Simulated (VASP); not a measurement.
**Gap of InP, level by level**

How does the gap of InP depend on the functional? The levels: LDA, PBE, r2SCAN, TB-mBJ, BLYP, TPSS, HSE06, PBE0, HSEsol, r2SCANh, B3LYP, PBE + SOC, HSE06 + SOC and TB-mBJ + SOC. LASPH is on for some levels and off for others; the table marks which. The start is a cell from a database of measured crystal structures.

Main program and level: VASP 6.6.1; LDA; plane waves and PAW (In_d, P), in the first sound run; inputs show where later runs differ.

## (1) Set-up

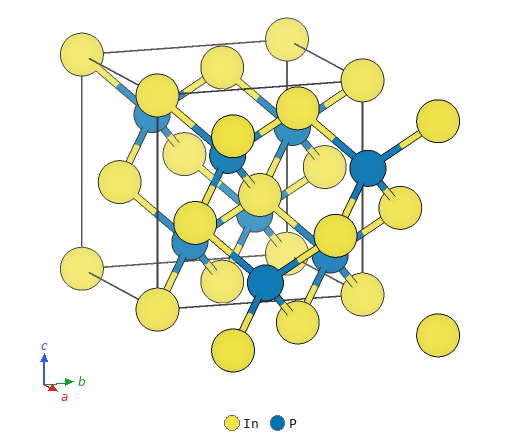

Start, viewed slightly off an axis; indium yellow, phosphorus blue. 2×1×1 cells are drawn. This picture shows the conventional cell, with its axes. Bonds to atoms that aren't drawn are left out. Some periodic images of atoms are drawn too.

Coordinates:

```xyz
2
Lattice="0.0000 2.9343 2.9343 2.9343 0.0000 2.9343 2.9343 2.9343 0.0000" Properties=species:S:1:pos:R:3 pbc="T T T"
In    0.0000    0.0000    0.0000
P     1.4672    1.4672    1.4672
```

## (2) Bands with LDA, k 4×4×4

The mesh alone shows little of the dispersion and can miss band extrema, so KPOINTS_OPT adds a path through the symmetry points after the self-consistent cycle. LDA, the lowest rung, knows the local density alone.

INCAR reads:

```
SYSTEM = InP
PREC = Accurate
ENCUT = 400
EDIFF = 1E-06
NELM = 100
ISMEAR = 0
SIGMA = 0.02
LREAL = .FALSE.
ALGO = Normal
GGA = CA
NBANDS = 21
LORBIT = 11
LWAVE = .FALSE.
LCHARG = .FALSE.
KPAR = 4
```

POSCAR reads:

```
InP
1.0
    0.0000000000      2.9343500000      2.9343500000
    2.9343500000      0.0000000000      2.9343500000
    2.9343500000      2.9343500000      0.0000000000
In P
1 1
Direct
    0.0000000000      0.0000000000      0.0000000000
    0.2500000000      0.2500000000      0.2500000000
```

KPOINTS reads:

```
Automatic mesh
0
Gamma
4 4 4
0 0 0
```

KPOINTS_OPT reads:

```
Line mode
16
Line-mode
Reciprocal
  0.00000000   0.00000000   0.00000000 GAMMA
  0.50000000   0.00000000   0.50000000 X

  0.50000000   0.00000000   0.50000000 X
  0.50000000   0.25000000   0.75000000 W

  0.50000000   0.25000000   0.75000000 W
  0.37500000   0.37500000   0.75000000 K

  0.37500000   0.37500000   0.75000000 K
  0.00000000   0.00000000   0.00000000 GAMMA

  0.00000000   0.00000000   0.00000000 GAMMA
  0.50000000   0.50000000   0.50000000 L

  0.50000000   0.50000000   0.50000000 L
  0.62500000   0.25000000   0.62500000 U

  0.62500000   0.25000000   0.62500000 U
  0.50000000   0.25000000   0.75000000 W

  0.50000000   0.25000000   0.75000000 W
  0.50000000   0.50000000   0.50000000 L

  0.50000000   0.50000000   0.50000000 L
  0.37500000   0.37500000   0.75000000 K

  0.62500000   0.25000000   0.62500000 U
  0.50000000   0.00000000   0.50000000 X
```

Potentials, in the order of the species: In_d and P (PBE family, release 64).

Launch:

```bash
$ mpirun -np 4 vasp_std
```

Numbers of over 12 decimals in the logs are rounded to 6 here.

The log of the run:

```text
[banner, memory and clock lines left out]
running    4 mpi-ranks, on    1 nodes
 distrk:  each k-point on    1 cores,    4 groups
 distr:  one band on    1 cores,    1 groups

 POSCAR found type information on POSCAR InP
 POSCAR found :  2 types and       2 ions
|                                                                             |
|               ----> ADVICE to this user running VASP <----                  |
|                                                                             |
|     You enforced a specific xc type in the INCAR file but a different       |
|     [... a line on the potential file left out ...]
|     I HOPE YOU KNOW WHAT YOU ARE DOING!                                     |
|                                                                             |

 LDA part: xc-table for (Slater(with rela. corr.)+CA(PZ))
 , standard interpolation
 POSCAR, INCAR and KPOINTS ok, starting setup
 FFT: planning ... GRIDC
 FFT: planning ... GRID_SOFT
 FFT: planning ... GRID
 WAVECAR not read
 entering main loop
       N       E                     dE             d eps       ncg     rms          rms(c)
DAV:   1     0.117276944015E+03    0.11728E+03   -0.64423E+03   341   0.765E+02
DAV:   2    -0.685478071578E+00   -0.11796E+03   -0.11043E+03   351   0.235E+02
DAV:   3    -0.984525295558E+01   -0.91598E+01   -0.90711E+01   404   0.673E+01
DAV:   4    -0.100802709739E+02   -0.23502E+00   -0.23479E+00   386   0.105E+01
DAV:   5    -0.100923329776E+02   -0.12062E-01   -0.12061E-01   497   0.223E+00    0.543E+00
DAV:   6    -0.964330544143E+01    0.44903E+00   -0.47145E-01   521   0.120E+01    0.289E+00
DAV:   7    -0.959957177610E+01    0.43734E-01   -0.10542E-01   502   0.270E+00    0.943E-01
DAV:   8    -0.959401558172E+01    0.55562E-02   -0.14464E-02   441   0.986E-01    0.414E-01
DAV:   9    -0.959386028872E+01    0.15529E-03   -0.11387E-03   442   0.258E-01    0.194E-01
DAV:  10    -0.959389726573E+01   -0.36977E-04   -0.13507E-04   497   0.116E-01    0.973E-02
DAV:  11    -0.959390123212E+01   -0.39664E-05   -0.23287E-05   447   0.709E-02    0.618E-02
DAV:  12    -0.959389978674E+01    0.14454E-05   -0.25143E-06   381   0.922E-03    0.107E-02
DAV:  13    -0.959389978376E+01    0.29800E-08   -0.36175E-07   253   0.272E-03
   1 F= -.95938998E+01 E0= -.95938998E+01  d E =-.164982E-46
 Start KPOINTS_OPT (optional k-point list driver)
k-point batch [1-8\160]
       N       E                     dE             ncg
DAV:   1     0.420890328562E+03   -0.13189E+03      349
DAV:   2    -0.557650606958E+03   -0.97854E+03      361
DAV:   3    -0.635945834086E+03   -0.78295E+02      371
DAV:   4    -0.638213611379E+03   -0.22678E+01      411
DAV:   5    -0.638322487897E+03   -0.10888E+00      492
DAV:   6    -0.638324933010E+03   -0.24451E-02      443
DAV:   7    -0.638324976480E+03   -0.43470E-04      482
DAV:   8    -0.638324977211E+03   -0.73117E-06      387
[...]
k-point batch [153-160\160]
       N       E                     dE             ncg
DAV:   1     0.277780257975E+03   -0.41282E+04      341
DAV:   2    -0.653656141390E+03   -0.93144E+03      372
DAV:   3    -0.730995822396E+03   -0.77340E+02      438
DAV:   4    -0.733057815727E+03   -0.20620E+01      407
DAV:   5    -0.733163920148E+03   -0.10610E+00      489
DAV:   6    -0.733165986932E+03   -0.20668E-02      436
DAV:   7    -0.733166038541E+03   -0.51609E-04      484
DAV:   8    -0.733166039346E+03   -0.80525E-06      375
```

Elapsed: 7.8 s, on 4 MPI ranks of Intel Xeon 6975P-C (Granite Rapids), shared host; peak memory 0.55 GiB; 29 s of CPU time.

The logs omit lines about the potential files and the build; timing stands in the text.

OUTCAR, selected parts (step 2):

```text
ion  position               nearest neighbor table
   1  0.000  0.000  0.000-   2 2.54   2 2.54   2 2.54   2 2.54
   2  0.250  0.250  0.250-   1 2.54   1 2.54   1 2.54   1 2.54

  LATTYP: Found a face centered cubic cell.
 ALAT       =     5.8687000000

 Subroutine GETGRP returns: Found 24 space group operations
 (whereof 24 operations were pure point group operations)

The static configuration has the point symmetry T_d .

 Found      8 irreducible k-points:

   k-points           NKPTS =      8   k-points in BZ     NKDIM =      8   number of bands    NBANDS=     21

   dimension x,y,z NGX =    28 NGY =   28 NGZ =   28
   dimension x,y,z NGXF=    56 NGYF=   56 NGZF=   56

   ENCUT  =  400.0 eV  29.40 Ry    5.42 a.u.   6.77  6.77  6.77*2*pi/ulx,y,z

   NELECT =      18.0000    total number of electrons

 k-points in reciprocal lattice and weights: Automatic mesh
   0.00000000  0.00000000  0.00000000       0.016
   0.25000000  0.00000000  0.00000000       0.125
   0.50000000  0.00000000  0.00000000       0.062
   0.25000000  0.25000000  0.00000000       0.094
   0.50000000  0.25000000  0.00000000       0.375
  -0.25000000  0.25000000  0.00000000       0.188
   0.50000000  0.50000000  0.00000000       0.047
  -0.25000000  0.50000000  0.25000000       0.094

 average (electrostatic) potential at core
       1 -95.5552       2 -82.6542

 E-fermi :   5.1626

 k-point     1 :       0.0000    0.0000    0.0000
  band No.  band energies     occupation
    ...
      5      -9.0799      2.00000
      6      -6.5727      2.00000
      7       4.9624      2.00000
      8       4.9624      2.00000
      9       4.9624      2.00000
     10       5.4312      0.00000
     11       8.8985      0.00000
     12       8.8985      0.00000
     13       8.8985      0.00000
     14      13.1755      0.00000
    ...

 k-point     2 :       0.2500    0.0000    0.0000
  band No.  band energies     occupation
    ...
      5      -9.0772      2.00000
      6      -5.8905      2.00000
      7       1.4326      2.00000
      8       4.3891      2.00000
      9       4.3891      2.00000
     10       6.5512      0.00000
     11       9.6124      0.00000
     12       9.6124      0.00000
     13      10.1062      0.00000
     14      13.4817      0.00000
    ...

 k-point     3 :       0.5000    0.0000    0.0000
  band No.  band energies     occupation
    ...
      5      -9.0661      2.00000
      6      -4.8200      2.00000
      7      -0.8845      2.00000
      8       3.9678      2.00000
      9       3.9678      2.00000
     10       6.2511      0.00000
     11       9.6406      0.00000
     12       9.6406      0.00000
     13      11.8183      0.00000
     14      14.1529      0.00000
    ...

  Total       -0.3421521     -0.3421521     -0.3421521      0.0000000      0.0000000      0.0000000
  in kB      -10.8483588    -10.8483588    -10.8483588      0.0000000      0.0000000      0.0000000
  external PRESSURE =     -10.8483588 kB  Pullay stress =       0.0000000 kB

  energy-cutoff  :      400.00
  volume of cell :       50.53
      direct lattice vectors                 reciprocal lattice vectors
     0.000000000  2.934350000  2.934350000    -0.170395488  0.170395488  0.170395488
     2.934350000  0.000000000  2.934350000     0.170395488 -0.170395488  0.170395488
     2.934350000  2.934350000  0.000000000     0.170395488  0.170395488 -0.170395488

 POSITION                                       TOTAL-FORCE (eV/Angst)
 -----------------------------------------------------------------------------------
      0.00000      0.00000      0.00000         0.000000      0.000000      0.000000
      1.46717      1.46717      1.46717        -0.000000     -0.000000     -0.000000
 -----------------------------------------------------------------------------------
    total drift:                                0.000000      0.000000     -0.000000

  FREE ENERGIE OF THE ION-ELECTRON SYSTEM (eV)
  ---------------------------------------------------
  free  energy   TOTEN  =        -9.5938997838 eV

  energy  without entropy=       -9.5938997838  energy(sigma->0) =       -9.59389978

 total charge
# of ion       s       p       d       tot
------------------------------------------
    1        0.827   0.788   9.905  11.521
    2        1.015   1.487   0.000   2.502
--------------------------------------------------
tot          1.842   2.275   9.905  14.022

[... 3 further parts left out ...]
```

Spin-orbit coupling is off here; with elements this heavy it splits and shifts levels by tenths of an eV or more. The PAW data sets were made with PBE, though LDA sets exist; this is a small mismatch.

This step gave:

* SCF cycles: 13
* electrons: 18
* bands: 21
* irreducible k-points: 8
* symmetry operations: 24
* free energy (TOTEN): -9.594 eV
* Fermi energy: 5.163 eV
* pressure: -1.085 GPa
* metallic: no
* least gap on mesh and path: 0.4688 eV
* least direct gap on mesh and path: 0.4688 eV
* valence top at k: 0, 0, 0
* conduction bottom at k: 0, 0, 0
* least direct gap at k: 0, 0, 0

Electronic bands along the path, in eV, zero at the valence-band top; v1 is the highest filled band, c1 the lowest empty one:

```tsv
point	v3	v2	v1	c1	c2	c3	c4
Γ	0.00	0.00	0.00	0.47	3.94	3.94	3.94
X	-5.88	-2.37	-2.37	1.56	2.10	8.97	9.39
W	-5.74	-3.01	-2.99	4.16	4.26	5.37	6.04
K	-5.74	-3.38	-1.98	2.18	4.25	7.37	7.39
Γ	0.00	0.00	0.00	0.47	3.94	3.94	3.94
L	-5.85	-0.99	-0.99	1.29	4.68	4.68	6.86
U	-5.74	-3.38	-1.98	2.18	4.25	7.37	7.39
W	-5.74	-3.01	-2.99	4.16	4.26	5.37	6.04
L	-5.85	-0.99	-0.99	1.29	4.68	4.68	6.86
K	-5.74	-3.38	-1.98	2.18	4.25	7.37	7.39
jump to U	-5.74	-3.38	-1.98	2.18	4.25	7.37	7.39
X	-5.88	-2.37	-2.37	1.56	2.10	8.97	9.39
```

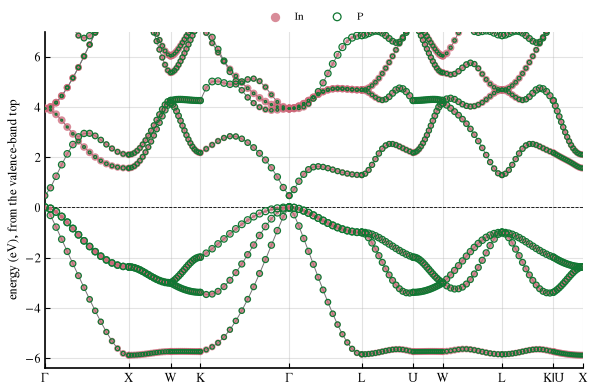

Electronic bands along the path; dots are coloured as in the legend, and their area grows with the weight.

The gap is 0.47 eV, direct at Γ.

## (3) Bands with PBE, k 4×4×4

This step: PBE; plane waves and PAW (In_d, P) (VASP 6.6.1).

PBE, the usual starting point, adds the gradient of the density.

INCAR: that of step 2 with these lines changed.

```diff
@@ -9,3 +9,3 @@
 ALGO = Normal
-GGA = CA
+GGA = PE
 NBANDS = 21
```

POSCAR is that of step 2.

KPOINTS is that of step 2.

KPOINTS_OPT is that of step 2.

Launch:

```bash
$ mpirun -np 4 vasp_std
```

The log of the run:

```text
[banner, memory and clock lines left out]
running    4 mpi-ranks, on    1 nodes
 distrk:  each k-point on    1 cores,    4 groups
 distr:  one band on    1 cores,    1 groups

 POSCAR found type information on POSCAR InP
 POSCAR found :  2 types and       2 ions
 LDA part: xc-table for (Slater+PW92), standard interpolation
 POSCAR, INCAR and KPOINTS ok, starting setup
 FFT: planning ... GRIDC
 FFT: planning ... GRID_SOFT
 FFT: planning ... GRID
 WAVECAR not read
 entering main loop
       N       E                     dE             d eps       ncg     rms          rms(c)
DAV:   1     0.118581722308E+03    0.11858E+03   -0.64663E+03   341   0.767E+02
DAV:   2     0.639520831893E+00   -0.11794E+03   -0.11048E+03   351   0.236E+02
DAV:   3    -0.848533766125E+01   -0.91249E+01   -0.90393E+01   409   0.672E+01
DAV:   4    -0.871762304557E+01   -0.23229E+00   -0.23207E+00   386   0.104E+01
DAV:   5    -0.872948147170E+01   -0.11858E-01   -0.11858E-01   505   0.223E+00    0.569E+00
DAV:   6    -0.830646292471E+01    0.42302E+00   -0.42234E-01   524   0.100E+01    0.335E+00
DAV:   7    -0.827312474628E+01    0.33338E-01   -0.12534E-01   499   0.244E+00    0.128E+00
DAV:   8    -0.827446555036E+01   -0.13408E-02   -0.16734E-02   402   0.113E+00    0.316E-01
DAV:   9    -0.827517901230E+01   -0.71346E-03   -0.11404E-03   409   0.246E-01    0.145E-01
DAV:  10    -0.827539792110E+01   -0.21891E-03   -0.23536E-04   444   0.199E-01    0.813E-02
DAV:  11    -0.827549451425E+01   -0.96593E-04   -0.14451E-04   356   0.965E-02    0.389E-02
DAV:  12    -0.827549294215E+01    0.15721E-05   -0.72444E-06   409   0.206E-02    0.950E-03
DAV:  13    -0.827549358313E+01   -0.64098E-06   -0.17856E-06   378   0.601E-03
   1 F= -.82754936E+01 E0= -.82754936E+01  d E =-.131694E-38
 Start KPOINTS_OPT (optional k-point list driver)
k-point batch [1-8\160]
       N       E                     dE             ncg
DAV:   1     0.453744743429E+03   -0.99039E+02      349
DAV:   2    -0.525171177912E+03   -0.97892E+03      361
DAV:   3    -0.603582655620E+03   -0.78411E+02      371
DAV:   4    -0.605825734185E+03   -0.22431E+01      411
DAV:   5    -0.605931704981E+03   -0.10597E+00      487
DAV:   6    -0.605933784980E+03   -0.20800E-02      443
DAV:   7    -0.605933824890E+03   -0.39910E-04      472
DAV:   8    -0.605933825532E+03   -0.64197E-06      363
[...]
k-point batch [153-160\160]
       N       E                     dE             ncg
DAV:   1     0.313303328103E+03   -0.40927E+04      341
DAV:   2    -0.620205458554E+03   -0.93351E+03      372
DAV:   3    -0.697373723394E+03   -0.77168E+02      433
DAV:   4    -0.699418758017E+03   -0.20450E+01      399
DAV:   5    -0.699522273586E+03   -0.10352E+00      518
DAV:   6    -0.699524146215E+03   -0.18726E-02      412
DAV:   7    -0.699524195966E+03   -0.49751E-04      513
DAV:   8    -0.699524196734E+03   -0.76799E-06      324
```

It took 8.2 s on 4 MPI ranks; peak memory 0.57 GiB; 31 s of CPU time.

Parts of OUTCAR (step 3):

```text
The static configuration has the point symmetry T_d .

 Found      8 irreducible k-points:

   NELECT =      18.0000    total number of electrons

 E-fermi :   5.3727

 k-point     1 :       0.0000    0.0000    0.0000
  band No.  band energies     occupation
    ...
      5      -8.8876      2.00000
      6      -6.3048      2.00000
      7       5.1916      2.00000
      8       5.1916      2.00000
      9       5.1916      2.00000
     10       5.8679      0.00000
     11       9.2513      0.00000
     12       9.2513      0.00000
     13       9.2513      0.00000
     14      13.7379      0.00000
    ...

 k-point     2 :       0.2500    0.0000    0.0000
  band No.  band energies     occupation
    ...
      5      -8.8848      2.00000
      6      -5.6317      2.00000
      7       1.7455      2.00000
      8       4.6341      2.00000
      9       4.6341      2.00000
     10       6.9562      0.00000
     11       9.9521      0.00000
     12       9.9521      0.00000
     13      10.4920      0.00000
     14      13.7514      0.00000
    ...

  Total        1.0030934      1.0030934      1.0030934     -0.0000000      0.0000000     -0.0000000
  in kB       31.8043271     31.8043271     31.8043271     -0.0000000      0.0000000     -0.0000000
  external PRESSURE =      31.8043271 kB  Pullay stress =       0.0000000 kB

  FREE ENERGIE OF THE ION-ELECTRON SYSTEM (eV)
  ---------------------------------------------------
  free  energy   TOTEN  =        -8.2754935831 eV

  energy  without entropy=       -8.2754935831  energy(sigma->0) =       -8.27549358

 total charge
# of ion       s       p       d       tot
------------------------------------------
    1        0.816   0.769   9.902  11.487
    2        1.019   1.514   0.000   2.533
--------------------------------------------------
tot          1.835   2.283   9.902  14.020

[... 9 parts as in an earlier step ...]

[... 5 further parts left out ...]
```

At this level the cell is under a pressure of 3.2 GPa, so at these settings it is away from equilibrium.

Numbers from this step:

| Item | Value |
| --- | --- |
| free energy (TOTEN) | -8.275 eV |
| Fermi energy | 5.373 eV |
| pressure | 3.180 GPa |
| least gap on mesh and path | 0.6763 eV |
| least direct gap on mesh and path | 0.6763 eV |

Electronic bands along the path, in eV, zero at the valence-band top; v1 is the highest filled band, c1 the lowest empty one:

```tsv
point	v3	v2	v1	c1	c2	c3	c4
Γ	0.00	0.00	0.00	0.68	4.06	4.06	4.06
X	-5.76	-2.32	-2.32	1.74	2.25	9.19	9.55
W	-5.61	-2.95	-2.91	4.27	4.35	5.53	6.20
K	-5.61	-3.30	-1.94	2.34	4.37	7.48	7.53
Γ	0.00	0.00	0.00	0.68	4.06	4.06	4.06
L	-5.73	-0.97	-0.97	1.47	4.78	4.78	7.08
U	-5.61	-3.30	-1.94	2.34	4.37	7.48	7.53
W	-5.61	-2.95	-2.91	4.27	4.35	5.53	6.20
L	-5.73	-0.97	-0.97	1.47	4.78	4.78	7.08
K	-5.61	-3.30	-1.94	2.34	4.37	7.48	7.53
jump to U	-5.61	-3.30	-1.94	2.34	4.37	7.48	7.53
X	-5.76	-2.32	-2.32	1.74	2.25	9.19	9.55
```

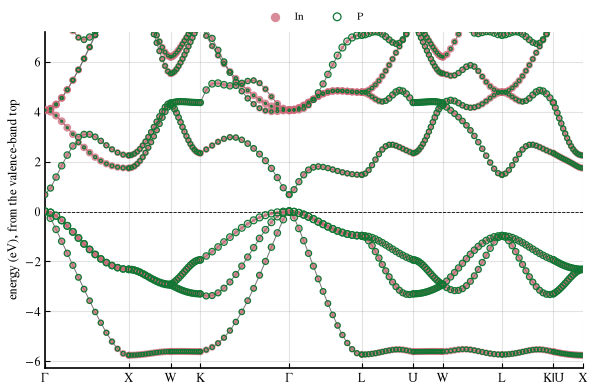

Electronic bands along the path; dots are coloured as in the legend, and their area grows with the weight.

The gap is 0.68 eV, direct at Γ. Against LDA that is +0.21 eV; the cost is about the same.

(Continued in part 2 of 5.)

[Lines on the potential files, build, host, timing and source positions are cut from VASP's logs without a mark.]

[Logs are printed without paths, hosts, clocks, repeated set-up lines and the standing remarks that a program may print on its own settings, such as how far it seeks lower states.]

[Hosts, paths, dates, database ids (printed as entryN), source tags and the programs' standing remarks are cut or masked in the printed files.]

[A measured line is paired with the nearest computed mode of its activity, which favours agreement.]

[In band tables of VASP the shares of atoms and orbitals are scaled to a sum of 1 inside the atoms' spheres.]
